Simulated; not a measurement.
**Single-point calculation of CH$_{4}$AlF**

- system: CH$_{4}$AlF
- method: RKS PBE0-D4/def2-TZVPP

The geometry comes from this level: PBE0-D4/def2-TZVP.

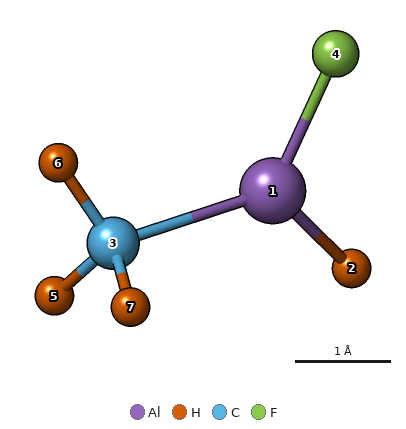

The input geometry (ball-and-stick view, seen at a tilt; atoms are numbered from 1 in the order of the input). Sticks mark near contacts. Bond lengths as drawn: Al–C 1.94 Å, Al–F 1.65 Å, Al–H 1.58 Å and C–H 1.09 to 1.10 Å.

### The input
```yaml
crystal:
  periodic: [false, false, false]
  atoms:
    - {symbol: Al, position_ang: [0.339000, 0.436290, 0.824162]}
    - {symbol: H, position_ang: [-0.721698, 1.561049, 1.149454]}
    - {symbol: C, position_ang: [1.483512, 0.376985, -0.738160]}
    - {symbol: F, position_ang: [0.466000, -0.771370, 1.947137]}
    - {symbol: H, position_ang: [0.978670, 0.777569, -1.621786]}
    - {symbol: H, position_ang: [1.825029, -0.636227, -0.962008]}
    - {symbol: H, position_ang: [2.375862, 0.992682, -0.578424]}
basis:
  gaussian: {orbitals: def2-TZVPP}
hamiltonian: {xc: pbe0, dispersion: d4}
output: {orbitals: {seedname: orbitals}}
```

Command:
```bash
dft run in.yaml --threads 8 --pin off --events-out ev --progress --plain --max-ram 19148MiB
```

### The program's output
```
Functional definition: PBE0
  name "PBE0"
  cite "Adamo & Barone, J. Chem. Phys. 110, 6158 (1999) doi:10.1063/1.478522"
  cite "Perdew, Burke & Ernzerhof, Phys. Rev. Lett. 77, 3865 (1996) doi:10.1103/PhysRevLett.77.3865"
  parent pbe
  parameter a = 0.25
  parameter kappa = 0.804
  parameter beta = 0.06672455060314922
  exchange = (1 - a)*pbe_x(kappa = kappa, mu = beta*pi^2/3) + a*exact_x
  correlation = pbe_c(beta = beta)
872 factors; their error is unknown
mean field evaluation 1: about -10405.4165 eV, gradient 6.2e1 eV
mean field evaluation 2: about -10399.7940 eV, gradient 8.1e1 eV
mean field evaluation 4: about -10412.8131 eV, gradient 4.1e0 eV
mean field evaluation 8: about -10412.8634 eV, gradient 3.4e-2 eV
mean field -10412.86344810 eV, -382.6656736254 hartree, gradient 2.4e-5 eV, S^2 0.000000; 0 other end points of the search recorded, 0 dependent functions left out
reference -10412.86347819 eV, -382.6656747311 hartree; 16, 16 occupied and 144, 144 virtual orbitals, 872 factors
Total energy: -10412.93352810 eV, -382.6682490178 hartree
```

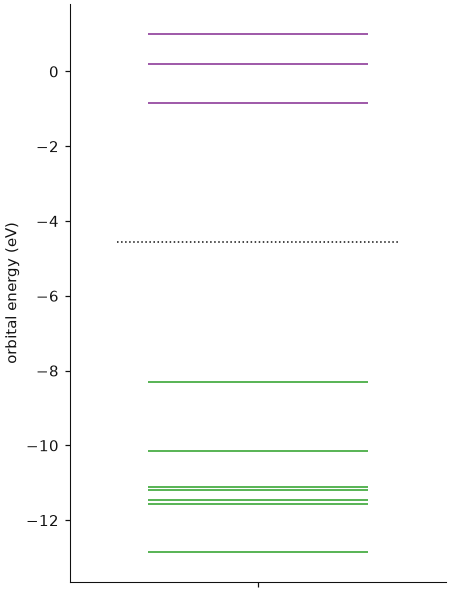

Orbital energies near the frontier; the dotted line parts filled from empty levels, and levels within 0.02 eV of each other stand side by side. Highest filled −8.31 eV, lowest empty −0.83 eV, 7.48 eV apart.

### Summary

| quantity | value |
| --- | --- |
| outcome | converged |
| total energy | −10412.9335 eV |
| mean-field energy | −10412.8635 eV |
| dispersion energy | −0.0700 eV |
| SCF solution under orbital rotations | stable |
| HOMO | −8.31 eV |
| LUMO | −0.83 eV |
| hardware | 8 threads of Intel Xeon, 31 GiB of memory available, shared host |
| peak memory | 0.49 GiB |

The PBE0-D4/def2-TZVPP run behind this (7 atoms in its input) needed 0.45 s of wall time on 8 threads of Intel Xeon 6975P-C. The machine was shared with other jobs. The program was a development build.
